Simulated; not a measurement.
# Infrared lines of Mg₂Si

Mg₂Si (space group Fm3̄m, No. 225); a = 6.338 Å. Zone-centre modes computed with r²SCAN by linear response (a plane-wave cutoff of 500 eV and 10 × 10 × 10 k-points), at the computed lattice constants. Each line is drawn with a width of 10 cm⁻¹, chosen for the plot; the lines are those of transverse modes, and the longitudinal ones of polar modes lie higher.

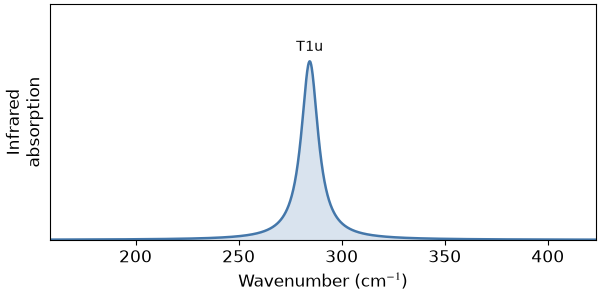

**At which wavenumber is the strongest infrared line?** 284.5 cm⁻¹.

**How many lines does the infrared spectrum show, counting those above 3 % of the strongest?** One, although there are 6 optical modes at the zone centre.

| frequency (cm⁻¹) | modes | symmetry | infrared (strongest = 100) |
| --- | --- | --- | --- |
| 264.5 | 3 | T2g | 0 |
| 284.5 | 3 | T1u | 100 |

Run time: 3.2 min on 4 threads of Arm Neoverse N1, shared host (DFPT phonons, r2SCAN, Mg2Si, 3 atoms, k-mesh 10×10×10, cutoff 500 eV).
